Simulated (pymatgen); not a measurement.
# Two forms of Li₂CoNiO₄ told apart by their powder lines

Li₂CoNiO₄ is shown here in two structures: triclinic P1̄ with a = 2.976 Å, b = 5.054 Å, c = 5.057 Å, α = 109.0°, β = 91.1° and γ = 90.6°, and orthorhombic Imma with a = 5.735 Å, b = 5.754 Å and c = 8.254 Å; both cells were computed by DFT. Both X-ray powder patterns were calculated from the crystal structure from 10° to 65° for Co Kα radiation (1.7903 Å) (kinematic theory, neutral, spherical atoms, B factors of 0.4 to 0.7 Å²). Lines under 1 % of the strongest are left out.

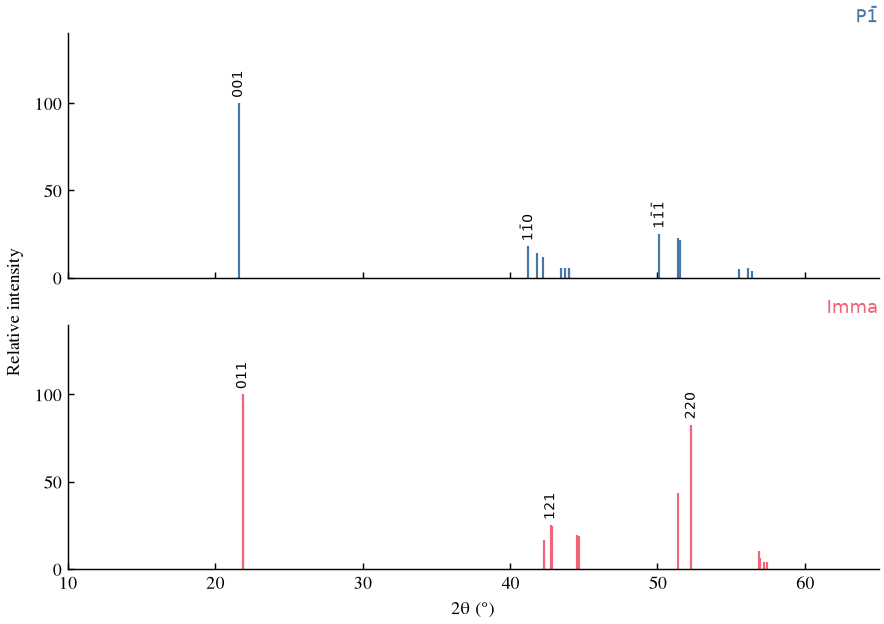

A line at 52.30° (83 %) points to Imma: P1̄ has none within 0.6° of it. The P1̄ form takes 9.0 Å³ an atom, the Imma form 8.5 Å³. The simulation doesn't tell which of the two is stable.

What the underlying runs cost (pymatgen, X-ray powder pattern, Li2CoNiO4): 2 runs, 1.3 to 1.5 s each, on 1 thread of Arm Neoverse V2, shared host.
